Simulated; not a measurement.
# InSe (model structure): what the settings do to the optical spectrum

How far do the settings move the optical read-outs of InSe (model structure)? The cell was made here by substitution or stacking, whether or not such a phase is known.

Program: an electronic-structure code. Level of theory: DFT, PBE, plane-wave PAW, default files, scalar-relativistic, independent-particle optical response without local fields. Results are calculated unless marked as measured.

## (1) The structure

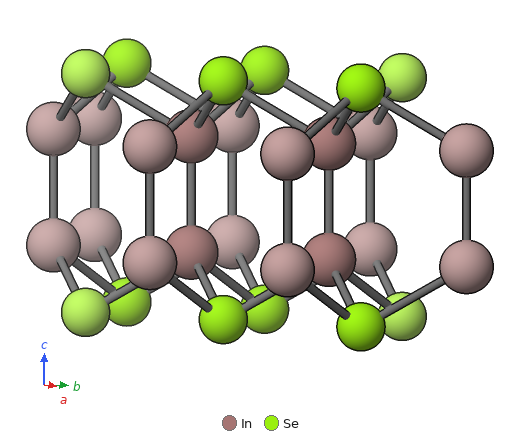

Start, viewed from the side, with the c axis up; indium brown, selenium green. Some periodic images of atoms are drawn too.

The cell holds 4 atoms: 2 In and 2 Se. Its edges and angles: a = 6.963 Å, b = 4.020 Å, c = 34.062 Å, α = 90.0°, β = 90.0°, γ = 30.0°. All Ga replaced by In in a single layer of GaSe. Vacuum lies along c. The height across the vacuum is the one that the program set for its solve, not the one typed.

As a file:

```cif
data_structure
_symmetry_space_group_name_H-M 'P 1'
_symmetry_Int_Tables_number 1
_cell_length_a 6.9634
_cell_length_b 4.0203
_cell_length_c 34.0618
_cell_angle_alpha 90.000
_cell_angle_beta 90.000
_cell_angle_gamma 30.000
_cell_volume 476.78
loop_
_atom_site_label
_atom_site_type_symbol
_atom_site_fract_x
_atom_site_fract_y
_atom_site_fract_z
_atom_site_occupancy
In1 In 0.66667 0.00000 0.26832 1
In2 In 0.66667 0.00000 0.34162 1
Se3 Se 0.00000 0.00000 0.22965 1
Se4 Se 0.00000 0.00000 0.38029 1
```

## (2) Relaxation

The structure was built or cut out here, so it is relaxed before any spectrum is computed.

This step: DFT, PBE, plane-wave PAW, default files, scalar-relativistic, relaxation.

Contents of input.yaml:

```yaml
crystal:
  lattice:
    - [6.96341682, 0.0, 0.0]
    - [3.48170841, 2.01016529, 0.0]
    - [0.0, 0.0, 20.7757]
  atoms:
    - { symbol: In, position: [0.66666667, 0.0, 0.43990464] }
    - { symbol: In, position: [0.66666667, 0.0, 0.56009536] }
    - { symbol: Se, position: [0.0, 0.0, 0.37651637] }
    - { symbol: Se, position: [0.0, 0.0, 0.62348363] }
  periodic: [true, true, false]
kpoints:
  mp_grid: { grid: [13, 13, 1] }
scf:
  occupations: { method: fermi_dirac, width: 0.05 }
hamiltonian:
  xc: pbe
  pseudopotentials: { kind: paw }
output:
  forces: true
  stress: true
relax:
  f_tol: 0.02
  max_steps: 50
  cell: {}
```

Launch:

```
> dft run input.yaml --threads 4 --pin off --max-ram 8192MiB --backend cpu --events-out ev --progress --plain --runs-dir out
```

Numbers of over 12 decimals in the logs are rounded to 6 here.

The program printed:

```text
[...]
cell:  # Å, volume = 492.0696 Å³
    - [7.074155, -3.009862222995942e-16, 0]
    - [3.537077, 2.042133, 0]
    - [0, 0, 34.061835407164]
  atoms:
    - { symbol: In, position: [0.666667, 0, 0.263505] }
    - { symbol: In, position: [0.666667, 0, 0.346435757797] }
    - { symbol: Se, position: [3.236478549384977e-19, 0, 0.226077] }
    - { symbol: Se, position: [-3.236478549385008e-19, 0, 0.383864] }
[key lines of the parts left out:]
SCF converged after 8 iterations
Free energy (F): -22135.940339 eV
Fermi energy:    -5.154175 eV
P = ½ c Tr σ = -0.0100 N/m
```

Wall time 44 s (4 threads of Intel Xeon Platinum 8259CL at 2.50GHz (Skylake/Cascade Lake), shared host); peak memory 1.1 GiB; 2.7 min of CPU time.

With the open boundary the program solves in a cell lengthened to 34.1 Å along the normal; volumes below are of that cell.

Step by step:

| step | energy less that of the first step (eV) | largest force component (eV/Å) | volume (Å³) |
| --- | --- | --- | --- |
| 1 | 0.0000 | 2.6683 | 476.78 |
| 2 | -0.3512 | 0.5311 | 484.32 |
| 3 | -0.3697 | 0.0955 | 487.11 |
| 4 | -0.3744 | 0.0319 | 490.63 |
| 5 | -0.3748 | 0.0006 | 492.07 |
| 6* | -0.3754 | 0.0007 | 492.07 |

Relaxation steps marked * repeat the geometry before them on a plane-wave basis chosen anew for their cell, so energy and pressure can jump there.

The run keeps the 12 symmetry operations that it works with, so distortions that break them were not tested.

| cell as run | before | after | change |
| --- | --- | --- | --- |
| a (Å) | 6.963 | 7.074 | +1.6 % |
| b (Å) | 4.020 | 4.084 | +1.6 % |

The atoms that moved most (Å, along periodic axes as changes of fractional coordinates times the final cell, across vacuum about the mean position):

| atom | dx | dy | dz | length |
| --- | --- | --- | --- | --- |
| In2 | 0.000 | 0.000 | 0.164 | 0.164 |
| In1 | 0.000 | 0.000 | -0.164 | 0.164 |
| Se3 | 0.000 | 0.000 | -0.122 | 0.122 |
| Se4 | 0.000 | 0.000 | 0.122 | 0.122 |

The relaxed structure:

```xyz
4
Lattice="7.0742 0.0000 0.0000 3.5371 2.0421 0.0000 0.0000 0.0000 34.0618" Properties=species:S:1:pos:R:3
In    4.7161    0.0000    8.9755
In    4.7161    0.0000   11.8002
Se    0.0000    0.0000    7.7006
Se    0.0000    0.0000   13.0751
```

The relaxation ends with a largest force component of 7.2e-4 eV/Å.

## (3) Spectrum

With the density converged, the vertical transitions are summed over the zone.

This step: DFT, PBE, plane-wave PAW, default files, scalar-relativistic, independent-particle optical response without local fields.

Contents of input.yaml:

```yaml
crystal:
  lattice:
    - [7.0741549538, 0.0, 0.0]
    - [3.5370774769, 2.0421326334, 0.0]
    - [0.0, 0.0, 20.37]
  atoms:
    - { symbol: In, position: [0.6666666667, 0.0, 0.4306633401] }
    - { symbol: In, position: [0.6666666667, 0.0, 0.5693366599] }
    - { symbol: Se, position: [0.0, 0.0, 0.3680777748] }
    - { symbol: Se, position: [0.0, 0.0, 0.6319222252] }
kpoints:
  mp_grid: { grid: [13, 13, 1] }
scf:
  occupations: { method: fixed }
hamiltonian:
  xc: pbe
  pseudopotentials: { kind: paw }
output:
  optics:
    e_range: [0, 10]
    de: 0.05
    sigma: 0.1
    nscf_kmesh: { grid: [24, 24, 1] }
    bands: { spectra_wanted_up_to: 10 }
```

The program printed:

```text
[...]
Crystal: 4 atoms, lattice volume = 294.272 Å³
Basis set: ecut = 420 eV, 5733 PW (Γ)
Bands: 35, of which v1, the nominal top of the filled ones, is band 29 counted from 1 (28 counted from 0)
[...]
k-points: 21 of 169 (time reversal used)
[...]
SCF 1 converged in 9 iterations: F = -22135.940326 eV  dr2 = 9.64e-12
[...]
SCF converged after 9 iterations
Free energy (F): -22135.940326 eV
[...]
Fermi energy:    -0.955751 eV
[...]
(head of the table of spectra)
# eps_inf(xx yy zz) = 4.145576 4.145576 4.194323
# eps_inf_bands = all
# eps_inf_summed_bands(xx yy zz) = 4.080334 4.080334 4.127289
# eps_inf_completed(xx yy zz) = 4.145576 4.145576 4.194323
# k_sum = mesh_cells
# eps2_relative_error = 0.0076
# eps_inf_relative_error = 0.0038
# f_sum_n_eff(xx yy zz) = 20.473721 20.473721 20.345045 of n_electrons = 58.000000
# f_sum_n_eff_momentum_only(xx yy zz) = 17.507714 17.507714 17.327744
# n_bands = 63
# n_bands_set_by = photon_energy
# valid_up_to_ev = 14.841879
# evaluated_top_ev = 63.800000
# all_electron_strengths = true
# band_completion = completed
# lanczos_steps = 9
# wanted_up_to_ev = 10.000000
# change_inside_cells = 0.0003 (estimated)
```

It took 88 s on 4 threads; peak memory 1.9 GiB.

Read-outs, printed or worked out from the files:

```
static polarisability along x                         : 5.099 Å
onset (0.5 % absorbance, or the direct gap if higher) : 1.855 eV
strongest absorbance peak                             : 4.190 eV
peak absorbance                                       : 24.89 %
least direct gap on the mesh                          : 1.470 eV
bands summed                                          : 63
spectra valid up to                                   : 14.84 eV
program's estimate of the k-sum error in Im epsilon   : 0.76 %
electrons in the f-sum                                : 20.47
```

The absorbance of the free sheet, E ∥ x or y has structure finer than the step of the table below, so its rows give means over 0.5 eV, whole bins alone (the curve runs from 0 to 10 eV). Peaks (eV: height): 4.20: 24.9, 5.05: 16.7, 6.10: 21.4, 8.95: 9.56.

The absorbance of the free sheet, E ∥ x or y by photon energy; means over each step:

| photon energy (eV) | absorbance of the free sheet, E ∥ x or y (%) |
| --- | --- |
| 1.5 | 0.00122 |
| 2.0 | 1.80 |
| 2.5 | 2.72 |
| 3.0 | 6.99 |
| 3.5 | 16.7 |
| 4.0 | 23.7 |
| 4.5 | 17.2 |
| 5.0 | 14.4 |
| 5.5 | 13.9 |
| 6.0 | 18.5 |
| 6.5 | 15.5 |
| 7.0 | 10.6 |
| 7.5 | 8.50 |
| 8.0 | 8.30 |
| 8.5 | 5.77 |
| 9.0 | 7.70 |
| 9.5 | 7.59 |

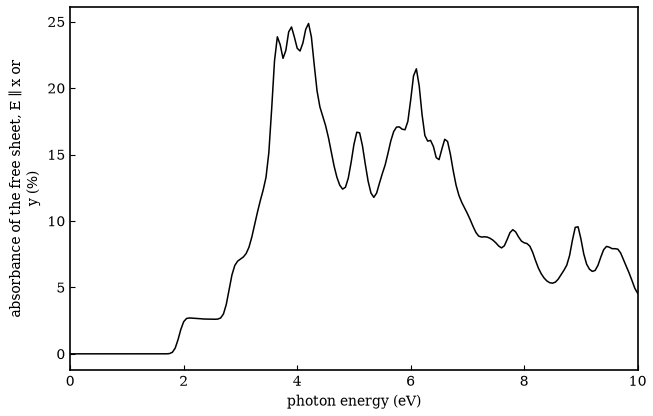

Absorbance of the free sheet, E ∥ x or y, plotted against photon energy.

## (4) Uniaxial strain, x +4.0 %

Deforming the cell changes overlaps and with them gaps and oscillator strengths.

The cell differs from the one that the last finished run ended in (a 7.074 → 7.357 Å, b 4.084 → 4.207 Å, γ 30.0 → 29.0°).

input.yaml, the sections that differ from step 3:

```yaml
crystal:
  lattice:
    - [7.3571211519, 0.0, 0.0]
    - [3.678560576, 2.0421326334, 0.0]
    - [0.0, 0.0, 20.37]
  atoms:
    - { symbol: In, position: [0.6666666667, 0.0, 0.4306633401] }
    - { symbol: In, position: [0.6666666667, 0.0, 0.5693366599] }
    - { symbol: Se, position: [0.0, 0.0, 0.3680777748] }
    - { symbol: Se, position: [0.0, 0.0, 0.6319222252] }
output:
  optics:
    e_range: [0, 10]
    de: 0.05
    sigma: 0.1
    nscf_kmesh: { grid: [22, 22, 1] }
    bands: { spectra_wanted_up_to: 10 }
# kpoints, scf, hamiltonian: as in step 3
```

The program printed:

```text
Error: lattice basis is severely non-reduced: shortest translation is 4.0843 Å, but the {-1,0,1}³ search on the as-given basis sees 4.2074 Å — symmetry detection works on the as-given basis, and so does FFT-grid sizing under basis.fft_grid_basis: typed, and both would misbehave. In the place of this lattice type its Niggli-reduced vectors on the same Cartesian axes, the atoms on those, and anew each key that counts a [...]
```

Run time: 0.03 s. Hardware: 4 threads; peak memory 0.045 GiB.

The run ended with an error.

The program's message: “Error: lattice basis is severely non-reduced: shortest translation is 4.0843 Å, but the {-1,0,1}³ search on the as-given basis sees 4.2074 Å — symmetry detection works on the as-given basis, and so do …”

## (5) Settings drawn wide

A run with unusual but legal settings.

input.yaml: that of step 4 with these lines changed.

```diff
@@ -2,4 +2,4 @@
   lattice:
-    - [7.3571211519, 0.0, 0.0]
-    - [3.678560576, 2.0421326334, 0.0]
+    - [7.0741549538, 0.0, 0.0]
+    - [3.5370774769, 2.0421326334, 0.0]
     - [0.0, 0.0, 20.37]
@@ -16,3 +16,3 @@
   xc: pbe
-  pseudopotentials: { kind: paw }
+  pseudopotentials: { kind: paw_fr }
 output:
@@ -22,3 +22,6 @@
     sigma: 0.1
-    nscf_kmesh: { grid: [22, 22, 1] }
+    nscf_kmesh: { grid: [24, 24, 1] }
     bands: { spectra_wanted_up_to: 10 }
+magnetization:
+  noncollinear: true
+  spin_orbit: true
```

The program printed:

```text
Engine: dft, x86_64-unknown-linux-gnu
Pseudopotentials: kind: paw_fr
Pseudopotential: In, paw_fr, valence charge 13, recommended cutoff 420 eV (normal), In.paw#standard-fr
Pseudopotential: Se, paw_fr, valence charge 16, recommended cutoff 420 eV (normal), Se.paw#standard-fr
Functional definition: PBE
  parameter kappa = 0.804
  parameter beta = 0.066725
  exchange = pbe_x(kappa = kappa, mu = beta*pi^2/3)
  correlation = pbe_c(beta = beta)
non-collinear run that drives no moment, with spin-orbit: no starting moment large enough to seed its density (crystal.atoms[].spin), no starting occupations that ask for one, no magnetisation constraint and no magnetic field, so the semilocal B_xc is pinned to zero
Crystal: 4 atoms, lattice volume = 294.272 Å³
Basis set: ecut = 420 eV, 5733 PW (Γ)
Bands: 70, of which v1, the nominal top of the filled ones, is band 58 counted from 1 (57 counted from 0)
Symmetry: 12 space group operations + 12 with time reversal
Magnetic group: BNS 187.210 (UNI 1440), of the structure as read, at distance tolerance 6.7e-5 Å
k-points: 21 of 169 (time reversal used)
Projection manifold: j_resolved (fully-relativistic pseudo-atomic orbitals)
Non-local potential: In, projectors of the file, l = 0: 2, l = 1: 4, l = 2: 4, l = 3: 4
Non-local potential: Se, projectors of the file, l = 0: 2, l = 1: 4, l = 2: 6, l = 3: 2
PAW form: soft (Blöchl's): semilocal exchange-correlation on the pseudo side does not see the compensation charge
PAW one-centre angular grid: In, 590 points (default); XC on 64 Gauss nodes
PAW one-centre angular grid: Se, 590 points (default); XC on 96 Gauss nodes
Initial density: superposition of atomic densities (neutral atoms: chi_scale 0, normalization atom)
Initial wavefunctions: pseudopotential atomic-orbital guess
Functional: x = pbe(κ = 0.804, μ = 0.219515), c = pbe(β = 0.066725)
SCF iter   1: F=—  HF=-22140.589572 eV  |F-HF|=—  |Δ(HF+E_count)|=         —  Δρ=1.89e-2  dr2=2.04e0  dr2_m=0.00e0 (ungated)  ethr=3.10e-3  |M|=0.00e0 ∫|m|=0.00e0 μB  |m|>n=0.0e0 m-floor=0.0e0 τ_xc=0.0e0  β_m=0.30  ⟨swp⟩=6.8  Hψ=6212  notcnv=0  defer=168
preconditioner: auto → Resta (q_TF=auto, 2.081 Å⁻¹)  ε∞=2.0  [insulator: Δε(μ)=1.500 eV  Ē_g=13.511 eV  n_scr=54 (ndim 8)  ℏωp=13.3 eV  f_vac=0.573  ε∞_Penn≈2.0  vacuum switching on, ρ_ref=1.3e-2 e/Å³]
spin=Noncollinear: Resta preconditioning applied to the charge; magnetization (m_x, m_y, m_z) channels mix plain (no charge-response kernel on spin).
SCF iter   2: F=—  HF=-22140.178521 eV  |F-HF|=—  |Δ(HF+E_count)|=   4.11e-1  Δρ=1.15e-2  dr2=4.52e-1  dr2_m=0.00e0 (ungated)  ethr=3.10e-3  |M|=0.00e0 ∫|m|=0.00e0 μB  |m|>n=0.0e0 m-floor=0.0e0 τ_xc=0.0e0  β_m=0.41  ⟨swp⟩=2.0  Hψ=1821  notcnv=0  defer=167
SCF iter   3: F=—  HF=-22140.109832 eV  |F-HF|=—  |Δ(HF+E_count)|=   6.87e-2  Δρ=5.71e-3  dr2=7.51e-2  dr2_m=0.00e0 (ungated)  ethr=7.79e-4  |M|=0.00e0 ∫|m|=0.00e0 μB  |m|>n=0.0e0 m-floor=0.0e0 τ_xc=0.0e0  β_m=0.53  ⟨swp⟩=2.1  Hψ=1750  notcnv=0  defer=168
SCF iter   4: F=—  HF=-22140.112193 eV  |F-HF|=—  |Δ(HF+E_count)|=   2.36e-3  Δρ=1.43e-3  dr2=4.34e-3  dr2_m=0.00e0 (ungated)  ethr=1.30e-4  |M|=0.00e0 ∫|m|=0.00e0 μB  |m|>n=0.0e0 m-floor=0.0e0 τ_xc=0.0e0  β_m=0.63  ⟨swp⟩=2.9  Hψ=2146  notcnv=0  defer=168
SCF iter   5: F=—  HF=-22140.113295 eV  |F-HF|=—  |Δ(HF+E_count)|=   1.10e-3  Δρ=3.00e-4  dr2=2.19e-4  dr2_m=0.00e0 (ungated)  ethr=7.49e-6  |M|=0.00e0 ∫|m|=0.00e0 μB  |m|>n=0.0e0 m-floor=0.0e0 τ_xc=0.0e0  β_m=0.61  ⟨swp⟩=2.2  Hψ=2555  notcnv=0  defer=168
SCF iter   6: F=—  HF=-22140.113363 eV  |F-HF|=—  |Δ(HF+E_count)|=   6.81e-5  Δρ=1.17e-4  dr2=3.80e-5  dr2_m=0.00e0 (ungated)  ethr=3.78e-7  |M|=0.00e0 ∫|m|=0.00e0 μB  |m|>n=0.0e0 m-floor=0.0e0 τ_xc=0.0e0  β_m=0.78  ⟨swp⟩=2.0  Hψ=2532  notcnv=0  defer=168
SCF iter   7: F=—  HF=-22140.113417 eV  |F-HF|=—  |Δ(HF+E_count)|=   5.34e-5  Δρ=2.22e-5  dr2=1.53e-6  dr2_m=0.00e0 (ungated)  ethr=6.55e-8  |M|=0.00e0 ∫|m|=0.00e0 μB  |m|>n=0.0e0 m-floor=0.0e0 τ_xc=0.0e0  β_m=0.84  ⟨swp⟩=2.0  Hψ=1688  notcnv=0  defer=166
SCF iter   8: F=—  HF=-22140.113475 eV  |F-HF|=—  |Δ(HF+E_count)|=   5.85e-5  Δρ=4.78e-6  dr2=6.27e-8  dr2_m=0.00e0 (ungated)  ethr=2.64e-9  |M|=0.00e0 ∫|m|=0.00e0 μB  |m|>n=0.0e0 m-floor=0.0e0 τ_xc=0.0e0  β_m=0.88  ⟨swp⟩=2.0  Hψ=2268  notcnv=0  defer=162
SCF iter   9: F=—  HF=-22140.113475 eV  |F-HF|=—  |Δ(HF+E_count)|=   5.75e-8  Δρ=1.46e-6  dr2=5.62e-9  dr2_m=0.00e0 (ungated)  ethr=1.08e-10  |M|=0.00e0 ∫|m|=0.00e0 μB  |m|>n=0.0e0 m-floor=0.0e0 τ_xc=0.0e0  β_m=0.83  ⟨swp⟩=2.4  Hψ=2550  notcnv=0  defer=162
SCF iter  10: F=—  HF=-22140.113475 eV  |F-HF|=—  |Δ(HF+E_count)|=   1.54e-9  Δρ=3.71e-7  dr2=1.19e-9  dr2_m=0.00e0 (ungated)  ethr=9.70e-12  |M|=0.00e0 ∫|m|=0.00e0 μB  |m|>n=0.0e0 m-floor=0.0e0 τ_xc=0.0e0  β_m=0.75  ⟨swp⟩=3.0  Hψ=2920  notcnv=0  defer=162
SCF iter  11: F=—  HF=-22140.113475 eV  |F-HF|=—  |Δ(HF+E_count)|=  2.18e-11  Δρ=1.34e-7  dr2=1.29e-10  dr2_m=0.00e0 (ungated)  ethr=2.05e-12  |M|=0.00e0 ∫|m|=0.00e0 μB  |m|>n=0.0e0 m-floor=0.0e0 τ_xc=0.0e0  β_m=0.82  ⟨swp⟩=2.0  Hψ=1608  notcnv=0  defer=162
SCF iter  12: F=-22140.113475 eV  HF=-22140.113475 eV  |F-HF|=4.73e-11  |Δ(HF+E_count)|=  3.64e-11  Δρ=4.35e-8  dr2=9.58e-12  dr2_m=0.00e0 (ungated)  ethr=1.00e-12  |M|=0.00e0 ∫|m|=0.00e0 μB  |m|>n=0.0e0 m-floor=0.0e0 τ_xc=0.0e0  ⟨swp⟩=16.8  Hψ=7520  notcnv=0
SCF 1 converged in 12 iterations: F = -22140.113475 eV  dr2 = 9.58e-12
[...]
NSCF: frozen V_eff on 61 k-points
```

Wall time 7.5 min (4 threads); peak memory 4.6 GiB.

The run was cut off at the time limit after its SCF cycle had converged; no result of it is taken.

(Continued in part 2 of 2.)

[Logs are printed without paths, hosts, clocks, repeated set-up lines and the standing remarks that a program may print on its own settings, such as how far it seeks lower states.]

[Hosts, paths, dates, database ids (printed as entryN), source tags and the programs' standing remarks are cut or masked in the printed files.]
